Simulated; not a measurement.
# V_Zn (−1) in a 72-atom cell of ZnS (F-43m), part 2 of 2

How does the lattice of ZnS (F-43m) respond to V_Zn at charge −1, and which states lie at the filling edge? The model is a cell of 72 host atoms with 1 Zn taken out.

Plane-wave PAW DFT, PBEsol; relaxation and single points of a defect supercell at fixed charge in a uniform background.

So far: Starting point; Relaxation, PBEsol.

## (3) Single point on the relaxed structure

Level of this step: plane-wave PAW DFT, PBEsol; single point of a supercell at fixed charge in a uniform background; PAW set soft_1.

The energy is taken again at the zone centre alone, on the same structure.

The sampling is now the zone centre alone.

Input file qm1_M1.kg/input.yaml:

```yaml
crystal:
  checkpoint: "../qm1_M1.relax.run"
  host: checkpoint
total_charge: -1
basis:
  ecutwfc: 420
  xc_grid: 2
hamiltonian:
  xc: pbesol
  pseudopotentials: { kind: paw, paw: { folder: soft_1 }, xc_functional: pbe }
kpoints:
  mp_grid: { grid: [1, 1, 1] }
magnetization:
  spin_polarized: true
  initial_magnetization: 1
  spin_locking: { lock_magnetization: hard }
scf:
  occupations: { method: fixed }
  max_iter: 80
output:
  forces: true
  charged_corrections:
    epsilon: 6.08
    static_epsilon: 8.98
    defect_position: [0.333333, 0.666667, 0.5]
  eigenvalues: true
checkpoint:
  read: "../qm1_M1.relax.run"
  write: "../qm1_M1.kg.run"
  compress: false
  write_wavefunctions: false
  write_every: 100000
```

The run is started by

```bash
> dft run input.yaml --threads 32 --pin off --max-ram 84787MiB --backend cuda --events-out ev --progress --plain --runs-dir out --max-vram 78GiB
```

Numbers of over 12 decimals in the logs are rounded to 6 here.

Output:

```text
[... repeated set-up lines and file paths are left out, and long positions are rounded to six places ...]
crystal.checkpoint: the structure is that of <dir>, a `relax` run, at its step 8: its result, under pbesol at a charge of -1 e; 71 atoms read, 0 with a starting moment; crystal.structure_sha256 for this input is
Engine: dft, aarch64-unknown-linux-gnu
Pseudopotentials: kind: paw
Pseudopotential: Zn, paw, valence charge 12, recommended cutoff 420 eV (normal), soft_1/Zn.paw
Pseudopotential: S, paw, valence charge 6, recommended cutoff 420 eV (normal), soft_1/S.paw
Functional definition: PBEsol
  exchange = pbesol_x
  correlation = pbesol_c
[...]
Crystal: 71 atoms, lattice volume = 1383.088 Å³
Basis set: ecut = 420 eV, 26995 PW (Γ), exchange–correlation on 160×160×216 points (8 copies of the dense FFT grid, shifted against one another)
Bands: 390, of which v1, the nominal top of the filled ones, is band 319 counted from 1 (318 counted from 0)
Symmetry: 1 space group operations
Space group: P1 (ITA 1), of the structure as read, at distance tolerance 1.1e-4 Å
Magnetic group: BNS 1.1 (UNI 1), of the structure as read, at distance tolerance 1.1e-4 Å
k-points: 1
Non-local potential: Zn, projectors of the file, l = 0: 2, l = 1: 2, l = 2: 3, l = 3: 1
Non-local potential: S, projectors of the file, l = 0: 2, l = 1: 2, l = 2: 1
PAW form: soft (Blöchl's): semilocal exchange-correlation on the pseudo side does not see the compensation charge
PAW frozen core: Zn, regenerated for the run's functional, and the local potential with it (the file was generated under x = pbe(κ = 0.804, μ = 0.219515), c = pbe(β = 0.066725))
PAW frozen core: S, regenerated for the run's functional, and the local potential with it (the file was generated under x = pbe(κ = 0.804, μ = 0.219515), c = pbe(β = 0.066725))
PAW one-centre angular grid: Zn, 590 points (default); XC on 64 Gauss nodes
PAW one-centre angular grid: S, 110 points (default); XC on 64 Gauss nodes
Initial density: read from a saved state, or passed on in memory by an earlier SCF of this step, an earlier step, the calling program or the single point that the run made first
Starting moments: Σ|m| = 1 μB on 71 of 71 sites; this step starts from the density that it was given
Initial wavefunctions: pseudopotential atomic-orbital guess — the wavefunctions supplied were not used: wavefunction packing (Γ-real/complex/spinor) differs
[...]
Functional: x = pbesol(κ = 0.804, μ = 0.123457), c = pbesol(β = 0.046)
iter 1 solved again at ethr=8.71e-5 eV; its pass at ethr=3.10e-3 eV (dr2=5.55e-1 eV) is discarded
SCF iter   1: F=—  HF=-146732.488997 eV  |Δ(HF+E_count)|=         —  Δρ=3.78e-3 (↑1.16e-3 ↓3.78e-3)  dr2=5.44e-1  dr2_m=4.57e-2  M=1.000 μB ∫|m|=1.103 μB  Hψ=4532
preconditioner: auto → Resta (q_TF=auto, 2.398 Å⁻¹)  ε∞=6.6  [insulator: Δε(μ)=0.023 eV  Ē_g=10.693 eV  n_scr=334 (ndim 8)  ℏωp=25.2 eV  f_vac=0.016  ε∞_Penn≈6.6]
spin=Collinear: Resta preconditioning applied to the charge; magnetization (m = ρ↑ − ρ↓) channel mixes plain (no charge-response kernel on spin).
SCF iter   2: F=—  HF=-146732.461905 eV  |Δ(HF+E_count)|=   2.71e-2  Δρ=1.67e-3 (↑8.65e-4 ↓1.67e-3)  dr2=1.00e-1  dr2_m=4.85e-3  M=1.000 μB ∫|m|=1.087 μB  Hψ=953
[...]
SCF iter  31: F=—  HF=-146732.446501 eV  |Δ(HF+E_count)|=   1.64e-3  Δρ=3.28e-3 (↑3.93e-6 ↓3.28e-3)  dr2=3.05e-1  dr2_m=3.41e-2  M=1.000 μB ∫|m|=1.100 μB  Hψ=4704
Mixer restart at iter 31: flushing history
iteration 31: the SCF's residuals had fallen too slowly under its mixing. It goes on by minimising its free energy, and can end on another state than longer mixing would; [...]
SCF iter  32: F=—  HF=-146732.658398 eV  |Δ(HF+E_count)|=   2.12e-1  Δρ=5.51e-3 (↑8.66e-4 ↓5.51e-3)  dr2=1.49e0  dr2_m=7.34e-2  M=1.000 μB ∫|m|=1.107 μB  Hψ=8709
[...]
SCF iter  41: F=—  HF=-146732.454174 eV  |Δ(HF+E_count)|=   1.48e-5  Δρ=3.67e-3 (↑1.79e-7 ↓3.67e-3)  dr2=3.82e-1  dr2_m=4.28e-2  M=1.000 μB ∫|m|=1.101 μB  Hψ=1568
Mixer restart at iter 41: flushing history
SCF iter  42: F=—  HF=-146732.453105 eV  |Δ(HF+E_count)|=   1.07e-3  Δρ=3.67e-3 (↑2.34e-7 ↓3.67e-3)  dr2=3.82e-1  dr2_m=4.28e-2  M=1.000 μB ∫|m|=1.101 μB  Hψ=780
SCF iter  43: F=—  HF=-146732.453587 eV  |Δ(HF+E_count)|=   4.82e-4  Δρ=3.66e-3 (↑1.69e-6 ↓3.66e-3)  dr2=3.79e-1  dr2_m=4.25e-2  M=1.000 μB ∫|m|=1.101 μB  Hψ=654
SCF iter  44: F=—  HF=-146732.463033 eV  |Δ(HF+E_count)|=   9.45e-3  Δρ=2.40e-3 (↑2.39e-4 ↓2.40e-3)  dr2=1.97e-1  dr2_m=1.66e-2  M=1.000 μB ∫|m|=1.098 μB  Hψ=2200
SCF iter  45: F=—  HF=-146732.450182 eV  |Δ(HF+E_count)|=   1.29e-2  Δρ=1.12e-3 (↑1.21e-4 ↓1.12e-3)  dr2=3.94e-2  dr2_m=3.57e-3  M=1.000 μB ∫|m|=1.102 μB  Hψ=1866
SCF iter  46: F=—  HF=-146732.447694 eV  |Δ(HF+E_count)|=   2.49e-3  Δρ=8.35e-4 (↑7.16e-5 ↓8.35e-4)  dr2=2.14e-2  dr2_m=2.05e-3  M=1.000 μB ∫|m|=1.104 μB  Hψ=1546
[...]
SCF iter  78: F=—  HF=-146732.446670 eV  |Δ(HF+E_count)|=   4.48e-4  Δρ=6.92e-4 (↑1.26e-5 ↓6.92e-4)  dr2=1.43e-2  dr2_m=1.51e-3  M=1.000 μB ∫|m|=1.108 μB  Hψ=2872
SCF iter  79: F=—  HF=-146732.446613 eV  |Δ(HF+E_count)|=   5.64e-5  Δρ=4.86e-4 (↑6.46e-6 ↓4.86e-4)  dr2=7.19e-3  dr2_m=7.45e-4  M=1.000 μB ∫|m|=1.108 μB  Hψ=1809
SCF iter  80: F=—  HF=-146732.446570 eV  |Δ(HF+E_count)|=   4.38e-5  Δρ=4.94e-4 (↑4.87e-6 ↓4.94e-4)  dr2=7.45e-3  dr2_m=7.71e-4  M=1.000 μB ∫|m|=1.108 μB  Hψ=2480
Error: did not converge after 80 iterations: dr2 = 7.45e-3 (threshold 1.00e-7), under the density mixer `msr1`, which `scf.mixing.algorithm: auto` chose by the deck's other keys (type `scf.mixing.algorithm: msr1` to keep it); [...]
```

Elapsed: 22 s, on 1 × NVIDIA GB200 with 32 threads of Arm Neoverse V2, shared host; peak memory 1.4 GiB.

In the SCF lines HF is the Harris–Foulkes energy and dr2 the Hartree energy of the density residual, in eV; the loop may stop once dr2 is under the threshold and the program's other checks hold. Hψ counts applications of the Hamiltonian.

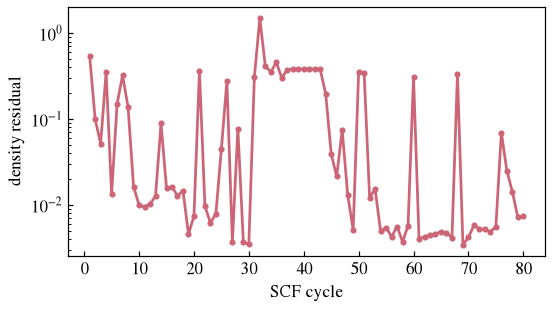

Residual by cycle in this run.

The run stopped without converging, so none of its numbers is a property of the system.

After 80 cycles the residual stands at 0.0075, against 0.38 at cycle 41 and a least value of 0.0034. The cap of 80 cycles in the input ended the loop.

The program's message: “Error: did not converge after 80 iterations: dr2 = 7.45e-3 (threshold 1.00e-7), under the density mixer `msr1`, which `scf.mixing.algorithm: auto` chose by the deck's other keys (type `scf.mixing.algo …”

## (4) A series in k-points

qm1_M1.kg_smeared/input.yaml, as its differences from qm1_M1.kg/input.yaml of step 3:

```diff
@@ -17,3 +17,3 @@
 scf:
-  occupations: { method: fixed }
+  occupations: { method: fermi_dirac, width: 0.01 }
   max_iter: 80
@@ -28,3 +28,3 @@
   read: "../qm1_M1.relax.run"
-  write: "../qm1_M1.kg.run"
+  write: "../qm1_M1.kg_smeared.run"
   compress: false
```

Single points on the same structure, on 1 × NVIDIA GB200 with 32 threads of Arm Neoverse V2, shared host:

| setting | threads | energy less the last (eV) | largest force (eV/Å) | SCF cycles | time | peak memory (GiB) |
| --- | --- | --- | --- | --- | --- | --- |
| 1x1x1 Gamma-centred | 32 | 4.5397 | 0.140 | 15 | 3.3 s | 1.5 |
| 1x1x1 shifted 0.25 0.25 0.25 | 32 | 1.3681 | 0.007 | 2 | 2.6 s | 1.8 |
| 2x2x2 Gamma-centred | 32 | 0.0613 | 0.111 | 12 | 6.5 s | 1.4 |
| 2x2x2 shifted 0.5 0.5 0.5 | 32 | -0.0092 | 0.098 | 16 | 6.6 s | 1.6 |
| 3x3x3 Gamma-centred | 32 | -0.0082 | 0.104 | 11 | 14 s | 2.0 |
| 4x4x4 shifted 0.5 0.5 0.5 | 32 | 0.0000 | 0.111 | 11 | 28 s | 2.4 |

## (5) Outcome

```
charge                                                                 : −1
total moment                                                           : 1.00 μB, locked in the input
energy gained in the first finished relaxation of this state as set up : 0.64 eV, from the randomly displaced start
largest displacement from the ideal sites                              : 0.15 Å
atoms nearest to the centre                                            : S 2.17, S 2.19, S 2.27, S 2.28, Zn 3.69, Zn 3.70, Zn 3.71, Zn 3.71, Zn 3.71, Zn 3.72, Zn 3.72, Zn 3.73, Zn 3.73, Zn 3.74 Å
```

What this shows: At charge −1 the cell relaxes by 0.64 eV from its start (a figure that depends in part on that start) in its first finished relaxation; after the last one (PBEsol) atoms stand up to 0.15 Å from the ideal sites. The energy fell by 0.645 eV from the randomly displaced start; against the sites as typed, S12 ends farthest off, by 0.15 Å, once the mean shift is taken out. The character of the states at the filling edge was not obtained, because no run with that analysis finished for this charge. Limits: one k-point off the zone centre stands for the whole zone; PBEsol makes the gap too small and tends to spread out bound carriers.

[Logs are printed without paths, hosts, clocks, repeated set-up lines and the standing remarks that a program may print on its own settings, such as how far it seeks lower states.]

[Hosts, paths, dates, database ids (printed as entryN), source tags and the programs' standing remarks are cut or masked in the printed files.]

[A defect's name tells the site on which it was built; relaxed atoms can leave that site.]

[For some hosts the program warned that the k-mesh of the response run may be too coarse for force constants and the static dielectric constant; such warnings are not shown here.]
